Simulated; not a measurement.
**Single-point calculation, with input and output: C**

The run: single-point calculation of C (10 atoms in the cell). Method and program: DFT PBE, scalar-relativistic, plane waves, PAW; levels and slopes on a dense k mesh at the converged density, no spin polarisation.

The structure derives from an entry of the Crystallography Open Database.

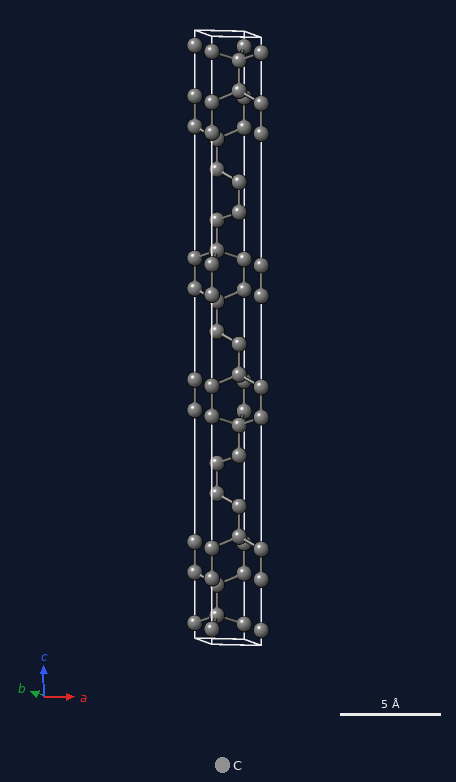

*The structure (ball-and-stick view of the cell 3 times as large as that of the calculation, set on its symmetry axes, seen slightly off an axis).*

Input:
```yaml
crystal:
  lattice:
    - [1.26105, 0.72806756, 10.29643333]
    - [-1.26105, 0.72806756, 10.29643333]
    - [0.0, -1.45613511, 10.29643333]
  atoms:
    - { symbol: C, position: [0.025, 0.025, 0.025] }
    - { symbol: C, position: [0.975, 0.975, 0.975] }
    - { symbol: C, position: [0.1083, 0.1083, 0.1083] }
    - { symbol: C, position: [0.8917, 0.8917, 0.8917] }
    - { symbol: C, position: [0.1583, 0.1583, 0.1583] }
    - { symbol: C, position: [0.8417, 0.8417, 0.8417] }
    - { symbol: C, position: [0.375, 0.375, 0.375] }
    - { symbol: C, position: [0.625, 0.625, 0.625] }
    - { symbol: C, position: [0.425, 0.425, 0.425] }
    - { symbol: C, position: [0.575, 0.575, 0.575] }
basis:
  ecutwfc: 420
kpoints:
  mp_grid: { grid: [18, 18, 18] }
hamiltonian:
  xc: pbe
  pseudopotentials: { kind: paw }
scf:
  occupations: { method: gaussian, width: 0.05 }
output:
  forces: true
  eigenvalues: true
  eigenstates:
    nscf_kmesh: { grid: [18, 18, 18] }
    top_band: c6
    de_dk: true
    localisation: false
  stress: true
checkpoint:
  write: ck
  compress: false
  write_wavefunctions: false
  write_every: 100000
```

Machine: 4 threads of Arm Neoverse N1, 98 GiB of memory available, shared host.

Command:
```bash
dft run input.yaml --threads 4 --pin off --max-ram 9216MiB --backend cpu --events-out ev --progress --plain --runs-dir out
```

Log:
```
basis.fft_grid_basis auto: the FFT boxes are laid along the combinations [[1, 0, -1], [0, 1, -1], [0, 0, 1]] of the cell's own vectors, 2.522, 2.522 and 10.399 Å long. The dense box has 18×18×72 points. Along the cell's own vectors, as sized, it would have 72×72×72, 16.00 times as many. Of the 12 symmetry operations that the crystal satisfies within crystal.symmetry.tolerance (time reversal apart; of a slab, those that keep its plane) the dense box along the cell's own vectors carries 12, and the one as laid loses 8 of those. basis.fft_grid_basis: typed keeps the cell's own vectors: state it where this run's energies or levels are differenced outside the engine with another run's, or held beside a run that keeps those vectors.
Engine: dft, aarch64-unknown-linux-gnu
Pseudopotentials: kind: paw
Pseudopotential: C, paw, valence charge 4, recommended cutoff 420 eV (normal), C.paw
Functional definition: PBE
  parameter kappa = 0.804
  parameter beta = 0.06672455060314922
  exchange = pbe_x(kappa = kappa, mu = beta*pi^2/3)
  correlation = pbe_c(beta = beta)
Crystal: 10 atoms, lattice volume = 56.721 Å³
Basis set: ecut = 420 eV, 1133 PW (Γ), FFT grids on a1−a3, a2−a3, a3, exchange–correlation on 36×36×144 points (8 copies of the dense FFT grid, shifted against one another)
Bands: 30, of which v1, the nominal top of the filled ones, is band 20 counted from 1 (19 counted from 0)
Symmetry: 12 space group operations
Space group: R-3m (ITA 166), of the structure as read, at distance tolerance 3.8e-5 Å
k-points: 580 of 5832
Non-local potential: C, projectors of the file, l = 0: 2, l = 1: 2, l = 2: 1
PAW form: soft (Blöchl's): semilocal exchange-correlation on the pseudo side does not see the compensation charge
PAW one-centre angular grid: C, 110 points (default); XC on 64 Gauss nodes
Initial density: superposition of atomic densities (neutral atoms: chi_scale 0, normalization atom), corrected by the library's trained network
Initial wavefunctions: pseudopotential atomic-orbital guess
Functional: x = pbe(κ = 0.804, μ = 0.2195149727645171), c = pbe(β = 0.06672455060314922)
SCF iter   1: F=—  HF=-2507.986543 eV  |F-HF|=—  |Δ(HF+E_count)|=         —  Δρ=3.19e-3  dr2=5.15e-3  ethr=1.77e-3  ⟨swp⟩=6.0  Hψ=82208  notcnv=0  defer=285
preconditioner: auto → none  [insulator: Δε(μ)=4.398 eV  Ē_g=17.033 eV  σ=0.050 eV  W_gap=1.00  n_scr=8 (ndim 8)  ℏωp=31.2 eV  f_vac=0.000  D(μ)=0.00/eV (n_scr^D=0)  ε∞_Penn≈4.4]
SCF iter   2: F=—  HF=-2507.985773 eV  |F-HF|=—  |Δ(HF+E_count)|=   7.69e-4  Δρ=1.39e-3  dr2=5.14e-4  ethr=1.29e-5  ⟨swp⟩=2.1  Hψ=32353  notcnv=0  defer=836
SCF iter   3: F=—  HF=-2507.985920 eV  |F-HF|=—  |Δ(HF+E_count)|=   1.47e-4  Δρ=4.75e-4  dr2=5.07e-5  ethr=1.29e-6  ⟨swp⟩=2.8  Hψ=26023  notcnv=0  defer=836
SCF iter   4: F=—  HF=-2507.985971 eV  |F-HF|=—  |Δ(HF+E_count)|=   5.04e-5  Δρ=8.63e-5  dr2=1.08e-6  ethr=1.27e-7  ⟨swp⟩=2.5  Hψ=25401  notcnv=0  defer=836
SCF iter   5: F=—  HF=-2507.985972 eV  |F-HF|=—  |Δ(HF+E_count)|=   1.76e-6  Δρ=9.48e-6  dr2=3.27e-8  ethr=2.70e-9  ⟨swp⟩=2.5  Hψ=26962  notcnv=0  defer=836
SCF iter   6: F=—  HF=-2507.985972 eV  |F-HF|=—  |Δ(HF+E_count)|=   1.35e-8  Δρ=1.38e-6  dr2=6.29e-10  ethr=8.16e-11  ⟨swp⟩=2.5  Hψ=25273  notcnv=0  defer=836
SCF iter   7: F=—  HF=-2507.985972 eV  |F-HF|=—  |Δ(HF+E_count)|=  6.59e-10  Δρ=3.17e-7  dr2=3.66e-11  ethr=1.57e-12  ⟨swp⟩=2.0  Hψ=26930  notcnv=0  defer=836
SCF iter   8: F=-2507.985972 eV  HF=-2507.985972 eV  |F-HF|=1.82e-12  |Δ(HF+E_count)|=  4.59e-11  Δρ=6.14e-8  dr2=8.33e-13  ethr=1.00e-12  ⟨swp⟩=11.2  Hψ=82675  notcnv=0
SCF 1 converged in 8 iterations: F = -2507.985972 eV  dr2 = 8.33e-13
  greatest PAW one-centre occupation: 0.645 electrons in one spin orbital (limit 2), on the C atom at site 9 (counted from 0), in its partial waves of l = 0
```

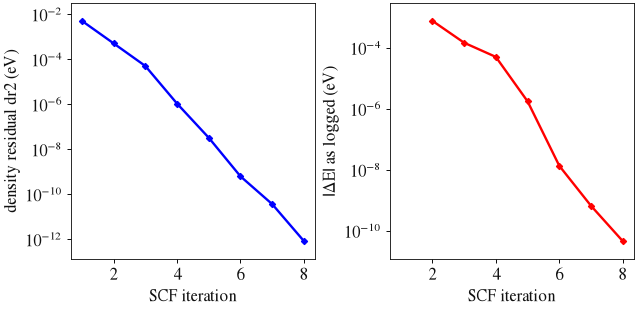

*Convergence of the self-consistent field: density residual dr2 and size of the energy change against the SCF iteration.*

The residual falls at every step.

```
NSCF: frozen V_eff on 580 k-points
SCF converged after 8 iterations
Free energy (F): -2507.985972 eV
Harris-Foulkes:  -2507.985972 eV  (|F-HF|=1.82e-12)
Internal energy: -2507.985972 eV  (E = F + TS)
E sigma→0 (E₀):  -2507.985972 eV
Fermi energy:    15.619372 eV
--- Per-component energies (eV) ---
  E_band       = 173.479710
  E_kinetic    = 922.645560
  E_local      = -613.898294  (includes V_loc(G=0)·N_el)
  E_nonlocal   = 266.672568
  E_hartree    = 134.753892
  E_xc         = -487.210552
  E_vxc        = -604.859209  (∫ρ·V_xc dr)
  E_paw        = -992.188158  (= ΣΔE_a)
  E_vpaw       = -66.588793  (= ΣTr[D̂ρ^β])
  E_aug_tail   = 0.000089  (compensation charges beyond the density's cutoff)
  E_ewald      = -1738.761078
  E_smearing   = -0.000000  (= −TS)
  E_closure    = -0.000000  (closes the sum)
  Σ components = -2507.985972   (vs F -2507.985972, Δ=0.00e0)
--- Forces (eV/Å), atoms counted from 1 ---
  atom   1  C     -0.00000000    -0.00000000    -0.32980153
  atom   2  C      0.00000000     0.00000000     0.32980153
  atom   3  C     -0.00000000     0.00000000     0.35608962
  atom   4  C      0.00000000    -0.00000000    -0.35608962
  atom   5  C      0.00000000     0.00000000     0.04250395
  atom   6  C     -0.00000000    -0.00000000    -0.04250395
  atom   7  C      0.00000000    -0.00000000    -0.32749278
  atom   8  C     -0.00000000     0.00000000     0.32749278
  atom   9  C      0.00000000     0.00000000     0.29733667
  atom  10  C     -0.00000000    -0.00000000    -0.29733667
  max |Σ_I F_I| component: 1.11e-16 eV/Å
--- Stress (GPa, compression-positive) ---
       -1.131729       0.000000       0.000000
        0.000000      -1.131729       0.000000
        0.000000       0.000000       8.713202
  P = ⅓ Tr σ = 2.1499 GPa (21.499 kbar)
--- Band table (eV; the first three rows and the last of 580) ---
  k-point 0: bands = ["-8.1740", "-7.0946", "-7.0453", "-3.8975", "-3.8938", "1.8957", "1.9147", "8.4311", "8.4820", "10.5910", "10.5910", "10.6552", "10.6552", "11.9829", "11.9829", "12.1099", "12.1099", "13.2452", "13.4251", "13.4251", "18.6812", "18.6812", "19.1130", "20.1023", "20.1023", "20.6177", "20.6432", "20.6432", "21.1356", "21.6559"]
  k-point 1: bands = ["-8.0977", "-7.0420", "-6.9469", "-3.8971", "-3.7511", "1.8618", "2.0751", "8.3475", "8.6007", "10.1674", "10.3020", "10.4129", "10.4964", "11.5447", "11.8293", "11.8417", "11.9959", "13.0684", "13.1328", "13.3041", "18.7661", "18.8650", "19.2646", "20.0306", "20.3171", "20.6237", "20.8215", "20.8317", "21.3832", "21.8854"]
  k-point 2: bands = ["-7.8694", "-6.8533", "-6.6838", "-3.7550", "-3.4651", "1.9457", "2.3647", "8.2640", "8.7317", "9.1078", "9.3436", "9.9634", "10.0731", "10.4988", "11.0390", "11.4341", "11.6614", "12.1885", "12.7926", "12.9680", "18.8108", "19.3541", "19.4922", "19.8383", "20.6140", "20.9033", "21.3452", "21.3665", "21.6425", "22.0175"]
  k-point 579: bands = ["-7.9092", "-7.8844", "-5.7229", "-5.7030", "-2.3687", "-0.0787", "5.0264", "5.0777", "10.4281", "10.4281", "11.1094", "11.1094", "11.2732", "11.2732", "11.6144", "11.6498", "12.9424", "12.9424", "12.9883", "12.9883", "19.1653", "19.1653", "19.2986", "19.2986", "19.8210", "19.9652", "21.1323", "21.1323", "21.2342", "21.6559"]
--- Fermi surface from the table of eigenstates not read: on its mesh, or on one of the eight of every second point, the electrons fill whole bands (an insulator's do; a metal wants a denser output.eigenstates.nscf_kmesh) ---
```

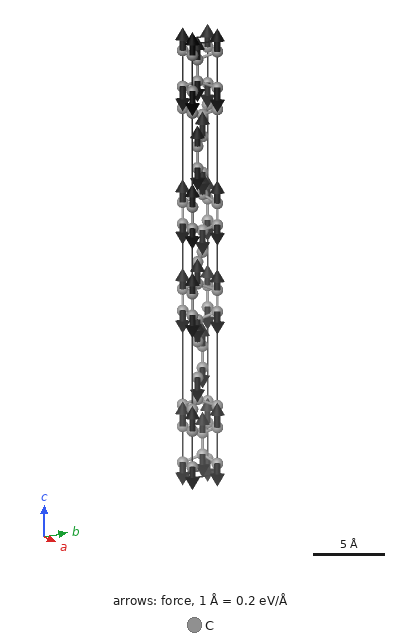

*Forces on the atoms as black arrows (ball-and-stick view of the cell 3 times as large as that of the calculation, set on its symmetry axes, seen slightly off an axis).*

The largest act on C3, C4 (0.36 eV/Å); C1, C2, C7, C8 (0.33 eV/Å); C9, C10 (0.30 eV/Å). Atoms are counted from 1 in the order of the input and aren't labelled in the picture. The geometry is not a stationary point of this energy.

Summary:

- outcome: converged
- space group (tolerance 0.01 Å): R-3m (166)
- electrons treated: 40
- free energy: −2507.9860 eV
- Fermi energy: 15.619 eV
- gap on the k-point mesh: 4.39 eV
- pressure: 2.15 GPa
- largest force (length of the vector): 0.356 eV/Å
- wall time: 48 s (CPU time 3.1 min)
- peak memory: 0.91 GiB
